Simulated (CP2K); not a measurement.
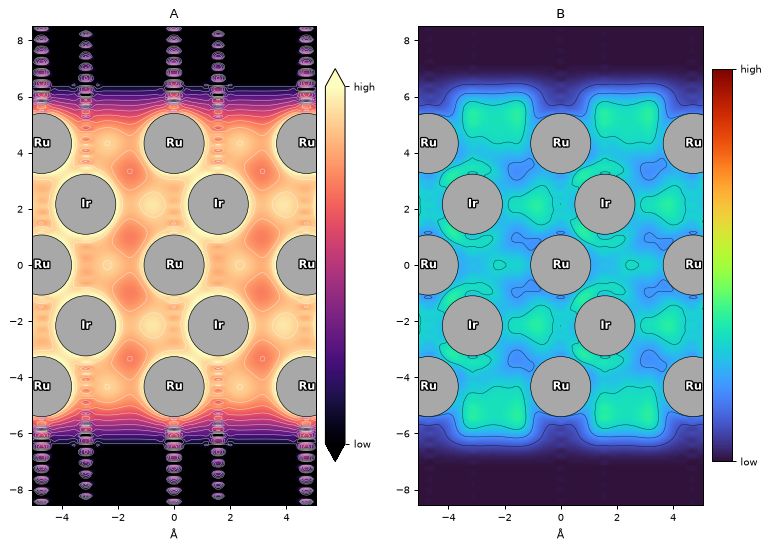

Ir$_{2}$Ru$_{3}$ (slab): 2 fields on the (110) plane of the calculation cell, a cut from vacuum to vacuum, with unlabelled colour scales. Grey discs cover the atomic cores.

Not relaxed (largest force 0.5 eV/Å).

Computed with Kohn-Sham DFT of a periodic cell, PBE, GTH-PBE with UZH-TZVP basis (CP2K).

Q: The panels show electron localisation function and valence pseudo-density in some order. Assign them.

A: Panel A: valence pseudo-density. Panel B: electron localisation function. From the grid: Ir–Ru (2.68 Å): ρ at the midpoint is about 0.45 e/Å³; the ELF is about 0.35 at the midpoint.

The CP2K run behind this needed 2.4 min of wall time on 2 MPI ranks of Arm Neoverse V1. The host was shared with other jobs, which can slow a run.
